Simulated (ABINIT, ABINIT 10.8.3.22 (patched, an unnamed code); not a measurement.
## CsBr (Pm-3m): bands and cutoff in G0W0 with ABINIT

What does each rung of G0W0 on CsBr (Pm-3m) cost, and what does it buy?

Program: ABINIT 10.8.3.22 (patched build). Level of theory: PBE and many-body steps on it, plane waves. Results are calculated unless marked as measured.

The database entry behind the starting cell differs from later determinations by our own check (0.1 to 0.3 % short, probably kX units), so it need not match the best structure at ambient conditions.

**1. Set-up**

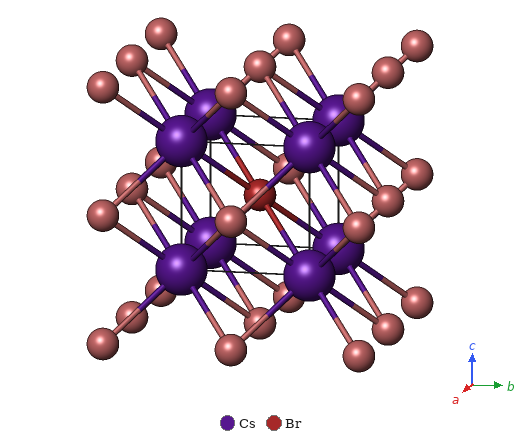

Start, viewed slightly off an axis; caesium purple, bromine red. Some periodic images of atoms are drawn too.

The cell and positions come from the Crystallography Open Database and are kept as given unless a step says otherwise. Spin-orbit coupling is left out unless a step names it.

**2. Empty states on the mesh, 2×2×2 mesh, 147 bands**

This step: ABINIT 10.8.3.22 (patched build); DFT, PBE, plane waves, norm-conserving pseudopotentials.

The sums over transitions need many empty states on a uniform mesh; this step solves for them.

run.abi reads:

```
acell 3*1.0 Angstrom
rprim 
  4.286000000000 0.000000000000 0.000000000000
  0.000000000000 4.286000000000 0.000000000000
  0.000000000000 0.000000000000 4.286000000000
ntypat 2
znucl 55 35
natom 2
typat 1 2
xred 
  0.000000000000 0.000000000000 0.000000000000
  0.500000000000 0.500000000000 0.500000000000
pp_dirpath "pseudos"
pseudos "Cs.upf, Br.upf"
ecut 19
ngkpt 2 2 2
nshiftk 1
shiftk 0 0 0
kptopt 1
chksymbreak 0
iscf -2
irdden 1
istwfk *1
nband 147
nbdbuf 12
tolwfr 1e-09
nstep 60
prtvol 0
indata_prefix "in"
outdata_prefix "out"
tmpdata_prefix "tmp"
```

Command:

```
abinit run.abi > log
```

Numbers of over 12 decimals in the logs are rounded to 6 here.

Log:

```text
.Version 10.8.3.22 of ABINIT. v10.8.2 released Aug 2026.

 Symmetries : space group Pm -3 m (#221); Bravais cP (primitive cubic)
[... echo of the input left out ...]
== DATASET  1 ==================================================================
-   mpi_nproc: 1, omp_nthreads: -1 (-1 if OMP is not activated)

--- !DatasetInfo
iteration_state: {dtset: 1, }
dimensions: {natom: 2, nkpt: 4, mband: 147, nsppol: 1, nspinor: 1, nspden: 1, mpw: 2176, }
cutoff_energies: {ecut:  19.0, pawecutdg:  -1.0, }
[...]
2.62329    2.62522    2.62522    2.76256    2.76256    2.76256    2.77668    2.77668
   2.77668    2.77973    2.84814    2.84814    2.84814    2.85439    2.90296    2.90296
   2.90400    2.90687    2.90687
 prteigrs : prtvol=0 or 1, do not print more k-points.

== END DATASET(S) ==============================================================
================================================================================

 -outvars: echo values of variables after computation  --------
            nband         147
             nkpt           4
          spgroup         221
 [... the other variables as echoed above ...]

 Calculation completed.
```

Wall time 64 s (1 MPI rank of Arm Neoverse N1, shared host); peak memory 0.08 GiB.

This step gave:

- gap: 4.527 eV
- k of the valence top: 0, 0, 0
- k of the conduction bottom: 0, 0, 0
- least direct gap: 4.527 eV
- k points computed: 4
- lowest point of the top converged band, above the valence top: 69.2854 eV

On this mesh the gap is 4.527 eV.

The density comes from a self-consistent run that is not shown.

**3. Screening, 2×2×2 mesh, 23 bands, screening to 62.6 eV**

The RPA dielectric matrix is built and inverted for each q.

This step: RPA screening on PBE, plane waves, norm-conserving pseudopotentials.

Changes to run.abi since step 2:

```diff
@@ -20,10 +20,11 @@
 chksymbreak 0
-iscf -2
-irdden 1
 istwfk *1
-nband 147
-nbdbuf 12
-tolwfr 1e-09
-nstep 60
-prtvol 0
+occopt 1
+irdwfk 1
+optdriver 3
+nband 23
+ecuteps 2.3
+inclvkb 2
+awtr 1
+symchi 1
 indata_prefix "in"
```

Command:

```
abinit run.abi > log
```

Log:

```text
.Version 10.8.3.22 of ABINIT. v10.8.2 released Aug 2026.

 Symmetries : space group Pm -3 m (#221); Bravais cP (primitive cubic)
[... echo of the input left out ...]
== DATASET  1 ==================================================================
-   mpi_nproc: 1, omp_nthreads: -1 (-1 if OMP is not activated)

--- !DatasetInfo
iteration_state: {dtset: 1, }
dimensions: {natom: 2, nkpt: 4, mband: 23, nsppol: 1, nspinor: 1, nspden: 1, mpw: 2176, }
cutoff_energies: {ecut:  19.0, pawecutdg:  -1.0, }
electrons: {nelect:   1.60000000E+01, charge:   0.00000000E+00, occopt:   1.00000000E+00, tsmear:   1.00000000E-02, }

 SCREENING: Calculation of the susceptibility and dielectric matrices

 Based on a program developped by R.W. Godby, V. Olevano, G. Onida, and L. Reining.
 Incorporated in ABINIT by V. Olevano, G.-M. Rignanese, and M. Torrent.
.Using double precision arithmetic ; gwpc =  8

[... cell and pseudopotentials left out ...]
--------------------------------------------------------------------------------

 ==== K-mesh for the wavefunctions ====
 Number of points in the irreducible wedge :     4
[... list of points left out ...]
 Together with 48 symmetry operations and time-reversal symmetry
 yields     8 points in the full Brillouin Zone.

 ==== Q-mesh for the screening function ====
 Number of points in the irreducible wedge :     4
[... list of points left out ...]
 Together with 48 symmetry operations and time-reversal symmetry
 yields     8 points in the full Brillouin Zone.

 setmesh: FFT mesh size selected  =    24x   24x   24
          total number of points  =        13824

 vcoul_init : cutoff-mode = AUXILIARY_FUNCTION
 q-points for optical limit:   1
     1)      0.000010    0.000020    0.000030

- screening: taking advantage of time-reversal symmetry
- Maximum band index for partially occupied states nbvw = 8
- Remaining bands to be divided among processors   nbcw = 15
- Number of bands treated by each node ~15

 Number of electrons calculated from density =   16.0000; Expected =   16.0000
 average of density, n =  0.030114
 r_s =    1.9940
 omega_plasma =   16.7394 [eV]

 calculating chi0 at frequencies [eV] :
  1    0.000000E+00    0.000000E+00
  2    0.000000E+00    1.673937E+01

--------------------------------------------------------------------------------
  q-point number  1        q = ( 0.000000, 0.000000, 0.000000) [r.l.u.]
--------------------------------------------------------------------------------
[... chi0 elements left out ...]
 For q-point:  0.000010 0.000020 0.000030
  dielectric constant =   3.3708
  dielectric constant without local fields =   3.8967

  Average fulfillment of the sum rule on Im[epsilon] for q-point    1 :     34.37  [%]
[... wings left out ...]
  q-point number  2        q = ( 0.500000, 0.000000, 0.000000) [r.l.u.]
--------------------------------------------------------------------------------
[... chi0 elements left out ...]
  Average fulfillment of the sum rule on Im[epsilon] for q-point    2 :     57.73  [%]

 [... 2 further q-points ...]
```

Run time: 4.7 s. Hardware: 1 MPI rank; peak memory 0.08 GiB.

Numbers from this step:

- ε∞ with local fields, on this mesh, along the program's q direction: 3.371
- the same without local fields: 3.897
- plasma frequency: 16.74 eV
- plane waves in the screening matrix: 81

Local fields lower ε∞ by 13 %. On a Γ-centred mesh this coarse the value itself is usually too large, while a short band sum pulls it down.

**4. 23 bands, 62.6 eV**

The self-energy is evaluated for the states that the input lists, and the levels follow from it, in one-shot runs by the linearised quasiparticle equation.

This step: G0W0 on PBE, plane waves, norm-conserving pseudopotentials.

Changes to run.abi since step 3:

```diff
@@ -23,8 +23,15 @@
 irdwfk 1
-optdriver 3
+optdriver 4
 nband 23
+gwcalctyp 0
+ecutsigx 19
+symsigma 1
+nkptgw 1
+kptgw 
+  0.0000000000 0.0000000000 0.0000000000
+bdgw 
+  6 11
 ecuteps 2.3
-inclvkb 2
-awtr 1
-symchi 1
+irdscr 1
+ppmodel 1
 indata_prefix "in"
```

Command:

```
abinit run.abi > log
```

Log:

```text
.Version 10.8.3.22 of ABINIT. v10.8.2 released Aug 2026.

 Symmetries : space group Pm -3 m (#221); Bravais cP (primitive cubic)
[... echo of the input left out ...]
== DATASET  1 ==================================================================
-   mpi_nproc: 1, omp_nthreads: -1 (-1 if OMP is not activated)

--- !DatasetInfo
iteration_state: {dtset: 1, }
dimensions: {natom: 2, nkpt: 4, mband: 23, nsppol: 1, nspinor: 1, nspden: 1, mpw: 2176, }
cutoff_energies: {ecut:  19.0, pawecutdg:  -1.0, }
electrons: {nelect:   1.60000000E+01, charge:   0.00000000E+00, occopt:   1.00000000E+00, tsmear:   1.00000000E-02, }

 SIGMA: Calculation of the GW corrections

 Based on a program developped by R.W. Godby, V. Olevano, G. Onida, and L. Reining.
 Incorporated in ABINIT by V. Olevano, G.-M. Rignanese, and M. Torrent.
.Using double precision arithmetic ; gwpc =  8

[... cell and pseudopotentials left out ...]
--------------------------------------------------------------------------------

 ==== K-mesh for the wavefunctions ====
 Number of points in the irreducible wedge :     4
[... list of points left out ...]
 Together with 48 symmetry operations and time-reversal symmetry
 yields     8 points in the full Brillouin Zone.

 ==== Q-mesh for screening function ====
 Number of points in the irreducible wedge :     4
[... list of points left out ...]
 Together with 48 symmetry operations and time-reversal symmetry
 yields     8 points in the full Brillouin Zone.

 vcoul_init : cutoff-mode = AUXILIARY_FUNCTION
 q-points for optical limit:   1
     1)      0.000010    0.000020    0.000030
 setmesh: FFT mesh size selected  =    32x   32x   32
          total number of points  =        32768

 Number of electrons calculated from density =   16.0000; Expected =   16.0000
 average of density, n =  0.030114
 r_s =    1.9940
 omega_plasma =   16.7394 [eV]

 === KS Band Gaps ===
  >>>> For spin  1
   Minimum direct gap =   4.5267 [eV], located at k-point      :   0.0000  0.0000  0.0000
   Fundamental gap    =   4.5267 [eV], Top of valence bands at :   0.0000  0.0000  0.0000
                                       Bottom of conduction at :   0.0000  0.0000  0.0000
 SIGMA fundamental parameters:
 PLASMON POLE MODEL  1
 number of plane-waves for SigmaX                 2103
 number of plane-waves for SigmaC and W             81
 number of plane-waves for wavefunctions          2103
 number of bands                                    23
 number of independent spin polarizations            1
 number of spinorial components                      1
 number of k-points in IBZ                           4
 number of q-points in IBZ                           4
 number of symmetry operations                      48
 number of k-points in BZ                            8
 number of q-points in BZ                            8
 number of frequencies for dSigma/dE                 9
 frequency step for dSigma/dE [eV]                0.25
 number of omega for Sigma on real axis              0
 max omega for Sigma on real axis  [eV]           0.00
 zcut for avoiding poles [eV]                     0.10

 EPSILON^-1 parameters (SCR file):
 dimension of the eps^-1 matrix on file             81
 dimension of the eps^-1 matrix used                81
 number of plane-waves for wavefunctions          2103
 number of bands                                    23
 number of q-points in IBZ                           4
 number of frequencies                               2
 number of real frequencies                          1
 number of imag frequencies                          1

 matrix elements of self-energy operator (all in [eV])

 Perturbative Calculation

--- !SelfEnergy_ee
iteration_state: {dtset: 1, }
kpoint     : [   0.000,    0.000,    0.000, ]
spin       : 1
KS_gap     :    4.527
QP_gap     :    6.346
Delta_QP_KS:    1.820
data: !SigmaeeData |
     Band     E0 <VxcDFT>   SigX SigC(E0)      Z dSigC/dE  Sig(E)    E-E0       E
        6   1.366 -12.789 -16.375   2.922   0.820  -0.219 -13.333  -0.545   0.821
        7   1.366 -12.789 -16.375   2.922   0.820  -0.219 -13.333  -0.545   0.821
        8   1.366 -12.789 -16.375   2.922   0.820  -0.219 -13.333  -0.545   0.821
        9   5.892  -7.224  -3.143  -2.599   0.860  -0.163  -5.949   1.275   7.168
       10   6.295  -7.280  -3.266  -2.458   0.858  -0.165  -5.945   1.335   7.630
       11   6.295  -7.280  -3.266  -2.458   0.858  -0.165  -5.945   1.335   7.630

== END DATASET(S) ==============================================================
================================================================================

 -outvars: echo values of variables after computation  --------
           etotal      0.0000000000E+00
            nband          23
             nkpt           4
          spgroup         221
 [... the other variables as echoed above ...]

 Calculation completed.
```

The job ended after 3.8 s (1 MPI rank; peak memory 0.09 GiB).

Numbers from this step:

- G0W0 gap on the points computed: 6.347 eV
- starting gap on the mesh: 4.527 eV
- k of the valence top: 0, 0, 0
- k of the conduction bottom: 0, 0, 0
- Z at the valence top: 0.82
- Z at the conduction bottom: 0.86
- least direct G0W0 gap on the computed points: 6.347 eV

The gap on the mesh goes from 4.53 eV to 6.35 eV, a correction of +1.82 eV.

**5. Screening, 2×2×2 mesh, 60 bands, screening to 114.3 eV**

This step: RPA screening on PBE, plane waves, norm-conserving pseudopotentials.

Changes to run.abi since step 4:

```diff
@@ -23,15 +23,8 @@
 irdwfk 1
-optdriver 4
-nband 23
-gwcalctyp 0
-ecutsigx 19
-symsigma 1
-nkptgw 1
-kptgw 
-  0.0000000000 0.0000000000 0.0000000000
-bdgw 
-  6 11
-ecuteps 2.3
-irdscr 1
-ppmodel 1
+optdriver 3
+nband 60
+ecuteps 4.2
+inclvkb 2
+awtr 1
+symchi 1
 indata_prefix "in"
```

Command:

```
abinit run.abi > log
```

Log:

```text
.Version 10.8.3.22 of ABINIT. v10.8.2 released Aug 2026.

 Symmetries : space group Pm -3 m (#221); Bravais cP (primitive cubic)
[... echo of the input left out ...]
== DATASET  1 ==================================================================
-   mpi_nproc: 1, omp_nthreads: -1 (-1 if OMP is not activated)

--- !DatasetInfo
iteration_state: {dtset: 1, }
dimensions: {natom: 2, nkpt: 4, mband: 60, nsppol: 1, nspinor: 1, nspden: 1, mpw: 2176, }
cutoff_energies: {ecut:  19.0, pawecutdg:  -1.0, }
electrons: {nelect:   1.60000000E+01, charge:   0.00000000E+00, occopt:   1.00000000E+00, tsmear:   1.00000000E-02, }

 SCREENING: Calculation of the susceptibility and dielectric matrices

 Based on a program developped by R.W. Godby, V. Olevano, G. Onida, and L. Reining.
 Incorporated in ABINIT by V. Olevano, G.-M. Rignanese, and M. Torrent.
.Using double precision arithmetic ; gwpc =  8

[... cell and pseudopotentials left out ...]
--------------------------------------------------------------------------------

 ==== K-mesh for the wavefunctions ====
 Number of points in the irreducible wedge :     4
[... list of points left out ...]
 Together with 48 symmetry operations and time-reversal symmetry
 yields     8 points in the full Brillouin Zone.

 ==== Q-mesh for the screening function ====
 Number of points in the irreducible wedge :     4
[... list of points left out ...]
 Together with 48 symmetry operations and time-reversal symmetry
 yields     8 points in the full Brillouin Zone.

 setmesh: FFT mesh size selected  =    24x   24x   24
          total number of points  =        13824

 vcoul_init : cutoff-mode = AUXILIARY_FUNCTION
 q-points for optical limit:   1
     1)      0.000010    0.000020    0.000030

- screening: taking advantage of time-reversal symmetry
- Maximum band index for partially occupied states nbvw = 8
- Remaining bands to be divided among processors   nbcw = 52
- Number of bands treated by each node ~52

 Number of electrons calculated from density =   16.0000; Expected =   16.0000
 average of density, n =  0.030114
 r_s =    1.9940
 omega_plasma =   16.7394 [eV]

 calculating chi0 at frequencies [eV] :
  1    0.000000E+00    0.000000E+00
  2    0.000000E+00    1.673937E+01

--------------------------------------------------------------------------------
  q-point number  1        q = ( 0.000000, 0.000000, 0.000000) [r.l.u.]
--------------------------------------------------------------------------------
[... chi0 elements left out ...]
 For q-point:  0.000010 0.000020 0.000030
  dielectric constant =   3.3766
  dielectric constant without local fields =   3.9758

  Average fulfillment of the sum rule on Im[epsilon] for q-point    1 :     70.91  [%]
[... wings left out ...]
  q-point number  2        q = ( 0.500000, 0.000000, 0.000000) [r.l.u.]
--------------------------------------------------------------------------------
[... chi0 elements left out ...]
  Average fulfillment of the sum rule on Im[epsilon] for q-point    2 :     83.58  [%]

 [... 2 further q-points ...]
```

It took 9.3 s on 1 MPI rank; peak memory 0.12 GiB.

This step gave:

| Property | Result |
| --- | --- |
| ε∞ with local fields, on this mesh, along the program's q direction | 3.377 |
| the same without local fields | 3.976 |
| plasma frequency | 16.74 eV |
| plane waves in the screening matrix | 203 |

[end of part 1 of 2]

[Paths, hosts, dates, memory and timing lines, banners, echoed tables and standing remarks are left out of the program output.]

[Logs are printed without paths, hosts, clocks, repeated set-up lines and the standing remarks that a program may print on its own settings, such as how far it seeks lower states.]

[Runs of the session that timed out or met a known fault of the program may be left out.]

[Hosts, paths, dates, database ids (printed as entryN), source tags and the programs' standing remarks are cut or masked in the printed files.]

[G0W0 gaps are taken among the corrected bands and points alone; a level outside them can change the order at an edge.]

[Where the unnamed code stands beside ABINIT at settings called matched, ABINIT's density can come from a denser mesh and the files from another edition; pairs whose starting gaps differed by over 0.03 eV were left out, so agreement reads better than it is.]
